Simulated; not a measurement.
# H_i in BP: formation energy and charge states

An H interstitial, placed behind a P atom, on its antibonding side (H_i) in BP (F4̄3m), in a supercell of 54 atoms. The energies are r²SCAN results of an electronic-structure code. Formation energies are given with chemical potentials of the pure elements. The solid line is the lowest formation energy, dotted lines continue each charge state, and the slope is the charge.

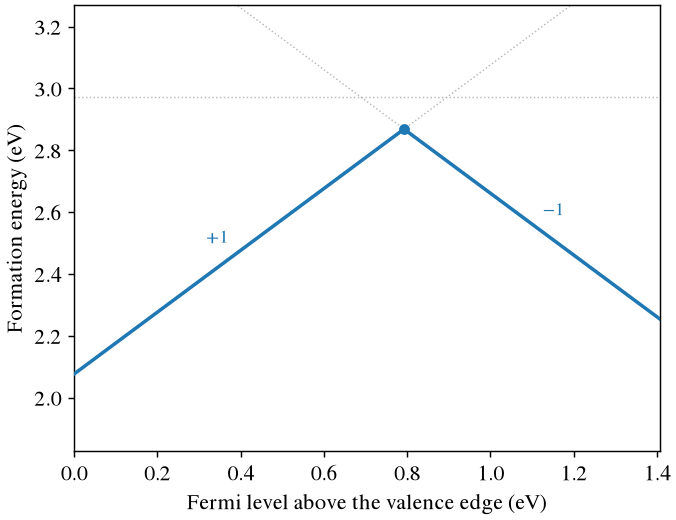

From the valence edge to the conduction edge the lowest charge state goes +1 → −1. The transition level is ε(+1/−1) = 0.79 eV above the valence edge. 0 is never the lowest state: the defect goes from +1 straight to −1, which is called negative-U behaviour.

Charge states from +1 to −1 were run. Only this site was run; in some charge states another one may be lower. The corrections for finite cell size reach 0.28 eV. The gap is 1.41 eV in r²SCAN, as a rule still less than the measured one. H is taken from the pure element. If one of its compounds is more stable under these conditions, the defect costs more, by the same amount in every charge state.

Values given without a source come from calculations.

Wall times in the study that this comes from, which may hold more runs than are used here, all on 4 threads of Arm Neoverse V2, shared host:

| run | level | formula | atoms | charge | k-mesh | cutoff | runs | wall time |
| --- | --- | --- | --- | --- | --- | --- | --- | --- |
| relaxation of atoms | r2SCAN | B27P27H | 55 | -1 | 2×2×2 | 500 eV | 1 | 2 min |
| relaxation of atoms | r2SCAN, spin-polarised | B27P27H | 55 | 0 | 2×2×2 | 500 eV | 1 | 5.7 min |
| relaxation of atoms | r2SCAN | B27P27H | 55 | +1 | 2×2×2 | 500 eV | 1 | 3.6 min |
| relaxation of atoms | r2SCAN | BP | 2 | 0 | 6×6×6 | 500 eV | 1 | 0.96 s |
| SCF, from a saved state | r2SCAN | B27P27H | 55 | -1 | 2×2×2 | 500 eV | 1 | 20 s |
| SCF, from a saved state | r2SCAN, spin-polarised | B27P27H | 55 | 0 | 2×2×2 | 500 eV | 2 | 85 to 90 s each |
| SCF and fields at the nuclei, from a saved state | r2SCAN, spin-polarised | B27P27H | 55 | 0 | 2×2×2 | 500 eV | 1 | 43 s |
| SCF, from a saved state | r2SCAN | B27P27H | 55 | +1 | 2×2×2 | 500 eV | 1 | 21 s |
| SCF and bands | r2SCAN | BP | 2 | 0 | 6×6×6 | 500 eV | 1 | 1.6 s |
| place-levels (post-processing) | r2SCAN | B27P27H | 55 | 0 | – | – | 1 | 0.26 s |

Each time is that of one step. Some steps read the files of earlier runs, which need not all be listed here.
